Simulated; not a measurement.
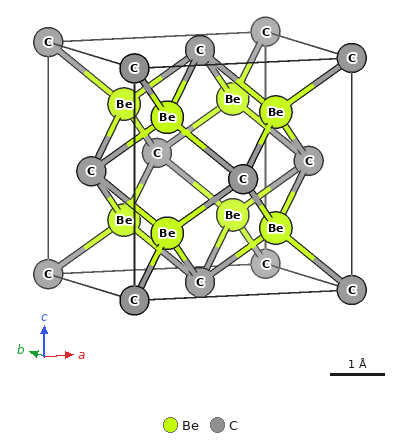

Fig. 1: The structure (ball-and-stick view of the cell 4 times as large as that of the calculation, set on its symmetry axes, seen slightly off an axis). An atom can appear more than once, as a periodic image.

**Single-point calculation of Be2C**

System: Be2C (Fm-3m, 3 atoms in the cell).
Method: DFT, PBE, plane waves, PAW, no spin polarisation.

The structure derives from an entry of the Crystallography Open Database.

### Input
```yaml
crystal:
  lattice:
    - [0.0, 2.16500056, 2.16500056]
    - [2.16500056, 0.0, 2.16500056]
    - [2.16500056, 2.16500056, 0.0]
  atoms:
    - { symbol: Be, position: [0.25, 0.25, 0.25] }
    - { symbol: Be, position: [0.75, 0.75, 0.75] }
    - { symbol: C, position: [0.0, 0.0, 0.0] }
basis:
  ecutwfc: 420
  ecutrho_ratio: 4
kpoints:
  mp_grid: { grid: [18, 18, 18] }
hamiltonian:
  xc: pbe
scf:
  occupations: { method: gaussian, width: 0.05 }
  lower_state_search: "off"
output:
  forces: true
  stress: true
  write_density: true
  write_potential: true
  elf: true
  volumetric_format: npy
```

Command:
```bash
dft run input.yaml --threads 4 --pin off --max-ram 9216MiB --backend cpu --events-out ev --progress --plain --runs-dir out
```

### What the program printed
```
Engine: dft, aarch64-unknown-linux-gnu
Pseudopotentials: kind: paw
Pseudopotential: Be, paw, valence charge 2, recommended cutoff 420 eV (normal), Be.paw
Pseudopotential: C, paw, valence charge 4, recommended cutoff 420 eV (normal), C.paw
Functional definition: PBE
  parameter kappa = 0.804
  parameter beta = 0.06672455060314922
  exchange = pbe_x(kappa = kappa, mu = beta*pi^2/3)
  correlation = pbe_c(beta = beta)
Crystal: 3 atoms, lattice volume = 20.296 Å³
Basis set: ecut = 420 eV, 411 PW (Γ), exchange–correlation on 48×48×48 points (8 copies of the dense FFT grid, shifted against one another)
Bands: 8, of which v1, the nominal top of the filled ones, is band 4 counted from 1 (3 counted from 0)
Symmetry: 48 space group operations
Space group: Fm-3m (ITA 225), of the structure as read, at distance tolerance 2.7e-5 Å
k-points: 195 of 5832
Non-local potential: Be, projectors of the file, l = 0: 2, l = 1: 2, l = 2: 1
Non-local potential: C, projectors of the file, l = 0: 2, l = 1: 2, l = 2: 1
PAW form: soft (Blöchl's): semilocal exchange-correlation on the pseudo side does not see the compensation charge
PAW one-centre angular grid: Be, 110 points (default); XC on 64 Gauss nodes
PAW one-centre angular grid: C, 110 points (default); XC on 64 Gauss nodes
Initial density: superposition of atomic densities (neutral atoms: chi_scale 0, normalization atom), corrected by the library's trained network
Initial wavefunctions: pseudopotential atomic-orbital guess
Functional: x = pbe(κ = 0.804, μ = 0.2195149727645171), c = pbe(β = 0.06672455060314922)
SCF iter   1: F=—  HF=-437.172165 eV  |F-HF|=—  |Δ(HF+E_count)|=         —  Δρ=6.53e-4  dr2=1.84e-5  ethr=1.77e-3  ⟨swp⟩=5.3  Hψ=11608  notcnv=0
preconditioner: auto → none  [insulator: Δε(μ)=1.169 eV  Ē_g=13.899 eV  σ=0.050 eV  W_gap=1.00  n_scr=0 (ndim 8)  ℏωp=23.3 eV  f_vac=0.000  D(μ)=0.00/eV (n_scr^D=0)  ε∞_Penn≈3.8]
SCF iter   2: F=—  HF=-437.172375 eV  |F-HF|=—  |Δ(HF+E_count)|=   2.10e-4  Δρ=3.35e-4  dr2=5.39e-6  ethr=2.30e-7  ⟨swp⟩=2.3  Hψ=3977  notcnv=0
SCF iter   3: F=—  HF=-437.172354 eV  |F-HF|=—  |Δ(HF+E_count)|=   2.07e-5  Δρ=1.43e-4  dr2=4.53e-6  ethr=6.74e-8  ⟨swp⟩=2.0  Hψ=2340  notcnv=0
SCF iter   4: F=—  HF=-437.172352 eV  |F-HF|=—  |Δ(HF+E_count)|=   1.34e-6  Δρ=3.94e-5  dr2=3.33e-7  ethr=5.67e-8  ⟨swp⟩=2.1  Hψ=2183  notcnv=0
iter 5 did not close the SCF: its close was put off for the readings that it lacked (scf_convergence_deferred on its scf_iter line)
SCF iter   5: F=-437.172352 eV  HF=-437.172352 eV  |F-HF|=8.57e-9  |Δ(HF+E_count)|=   8.49e-8  Δρ=7.97e-6  dr2=1.29e-8  ethr=4.17e-9  ⟨swp⟩=2.2  Hψ=2224  notcnv=0
SCF iter   6: F=-437.172352 eV  HF=-437.172352 eV  |F-HF|=5.03e-10  |Δ(HF+E_count)|=   2.76e-9  Δρ=1.94e-6  dr2=7.66e-10  ethr=1.62e-10  ⟨swp⟩=4.2  Hψ=6927  notcnv=0
SCF 1 converged in 6 iterations: F = -437.172352 eV  dr2 = 7.66e-10
  greatest PAW one-centre occupation: 0.622 electrons in one spin orbital (limit 2), on the C atom at site 2 (counted from 0), in its partial waves of l = 0
SCF converged after 6 iterations
Free energy (F): -437.172352 eV
Harris-Foulkes:  -437.172352 eV  (|F-HF|=5.03e-10)
Internal energy: -437.172352 eV  (E = F + TS)
E sigma→0 (E₀):  -437.172352 eV
Fermi energy:    10.163955 eV
--- Per-component energies (eV) ---
  E_band       = 25.179516
  E_kinetic    = 135.248210
  E_local      = -87.385058  (includes V_loc(G=0)·N_el)
  E_nonlocal   = 35.289640
  E_hartree    = 27.467083
  E_xc         = -89.287433
  E_vxc        = -103.426517  (∫ρ·V_xc dr)
  E_paw        = -218.372479  (= ΣΔE_a)
  E_vpaw       = -9.481176  (= ΣTr[D̂ρ^β])
  E_aug_tail   = 0.000007  (compensation charges beyond the density's cutoff)
  E_ewald      = -240.132323
  E_smearing   = -0.000000  (= −TS)
  E_closure    = -0.000000  (closes the sum)
  Σ components = -437.172352   (vs F -437.172352, Δ=0.00e0)
--- Forces (eV/Å), atoms counted from 1 ---
  atom   1  Be     0.00000000     0.00000000     0.00000000
  atom   2  Be    -0.00000000     0.00000000     0.00000000
  atom   3  C     -0.00000000    -0.00000000    -0.00000000
  max |Σ_I F_I| component: 5.09e-17 eV/Å
--- Stress (GPa, compression-positive) ---
       -0.216554      -0.000000      -0.000000
        0.000000      -0.216554      -0.000000
       -0.000000       0.000000      -0.216554
  P = ⅓ Tr σ = -0.2166 GPa (-2.166 kbar)
--- Band table (eV; the first three rows and the last of 195) ---
  k-point 0: bands = ["-5.4484", "9.5787", "9.5787", "9.5787", "13.7140", "13.7140", "13.7140", "16.3197"]
  k-point 1: bands = ["-5.3991", "9.1008", "9.4755", "9.4755", "13.8646", "13.8646", "14.0433", "16.4363"]
  k-point 2: bands = ["-5.2518", "8.0161", "9.2155", "9.2155", "14.2436", "14.2436", "14.6602", "16.7934"]
  k-point 194: bands = ["-1.5274", "3.3687", "3.5130", "3.8554", "14.9943", "18.0336", "18.3884", "19.8649"]
```

### File rho_z.tsv
```
# z_ang	rho[e/angstrom^3]
# format = dft-planar-average/11
# lattice	0.000000000	2.165000560	2.165000560
# lattice	2.165000560	0.000000000	2.165000560
# lattice	2.165000560	2.165000560	0.000000000
# sites	3
# site	4	1.082500280	1.082500280	1.082500280
# site	4	3.247500840	3.247500840	3.247500840
# site	6	0.000000000	0.000000000	0.000000000
0.000000	6.114016e-1
0.127574	6.030471e-1
0.255148	5.778660e-1
0.382722	5.367713e-1
0.510296	4.836572e-1
0.637869	4.252421e-1
0.765443	3.688302e-1
0.893017	3.200476e-1
1.020591	2.817517e-1
1.148165	2.541696e-1
1.275739	2.360039e-1
1.403313	2.257554e-1
1.530887	2.224463e-1
1.658460	2.257554e-1
1.786034	2.360039e-1
1.913608	2.541696e-1
2.041182	2.817517e-1
2.168756	3.200476e-1
2.296330	3.688302e-1
2.423904	4.252421e-1
2.551478	4.836572e-1
2.679052	5.367713e-1
2.806625	5.778660e-1
2.934199	6.030471e-1
```

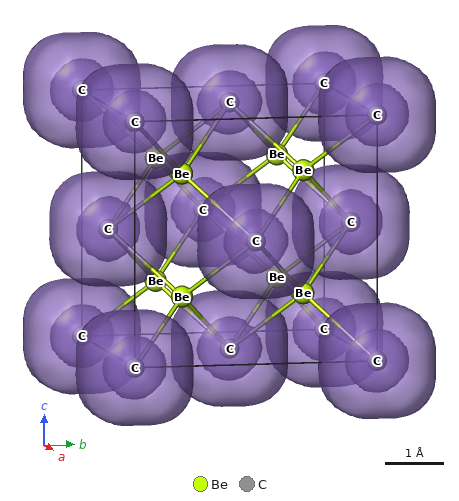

Fig. 2: Isosurface of the ELF at 0.7 (purple), seen slightly off an axis. Only the valence region is drawn (cores and ρ < 0.01 e/Å³ removed). Sticks mark near contacts. The outline is the cell set on symmetry axes. Profiles from the grid: Be–C (1.87 Å): the ELF is about 0.80 at the midpoint. In a PAW calculation such maps are meaningful between the atoms, not at the nuclei.

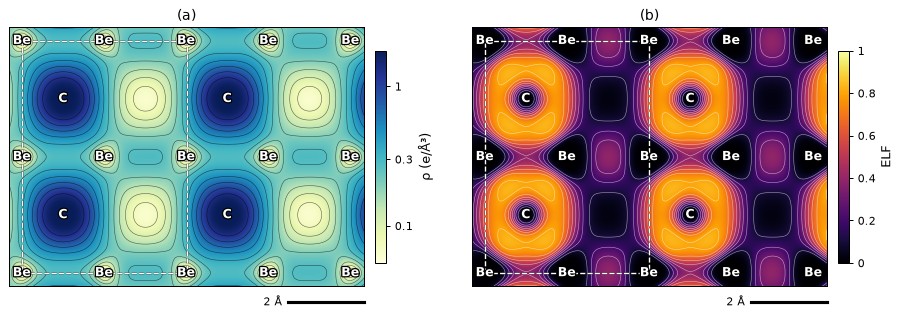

Fig. 3: (a) valence charge density (pseudo); (b) ELF on the (011) plane of the conventional cell. Atoms in the plane: Be and C. Be–C (1.87 Å): ρ at the midpoint is about 0.62 e/Å³; the ELF is about 0.85 at the midpoint. Away from the nuclei the density in this plane falls to 0.06 e/Å³ at its lowest.

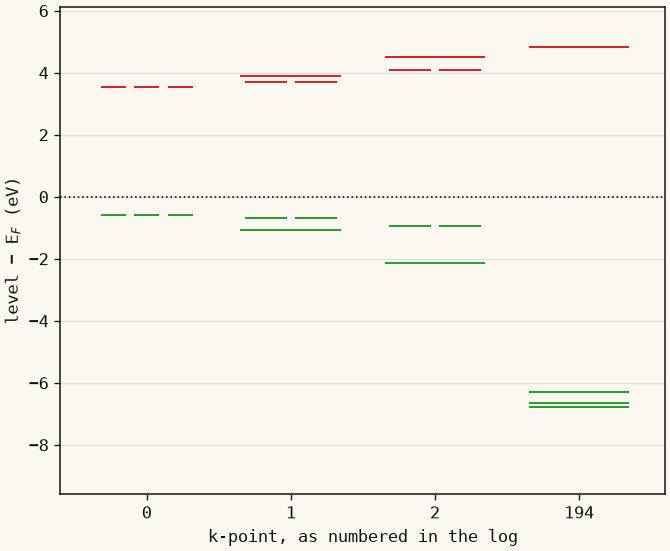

Fig. 4: Kohn–Sham levels near the Fermi level (dotted) at the few k-points that the log prints; levels within 0.02 eV of each other stand side by side. Among these points the highest filled and lowest empty levels are 4.14 eV apart; the gap on the full mesh, 1.17 eV, has an edge at a point that isn't printed.

### Key numbers

```csv
quantity,value
outcome,converged
space group (tolerance 0.01 Å),Fm-3m (225)
electrons treated,8
free energy,−437.1724 eV
Fermi energy,10.164 eV
gap on the k-point mesh,1.17 eV
pressure,−0.22 GPa
largest force (length of the vector),under 0.001 eV/Å
hardware,"4 threads of Arm Neoverse V1, 24 GiB of memory available, shared host"
wall time,1.2 s (CPU time 3.5 s)
peak memory,0.32 GiB
```

### Notes

Settings chosen away from the usual ones: kpoints.mp_grid.grid = [18, 18, 18], scf.lower_state_search = "off".
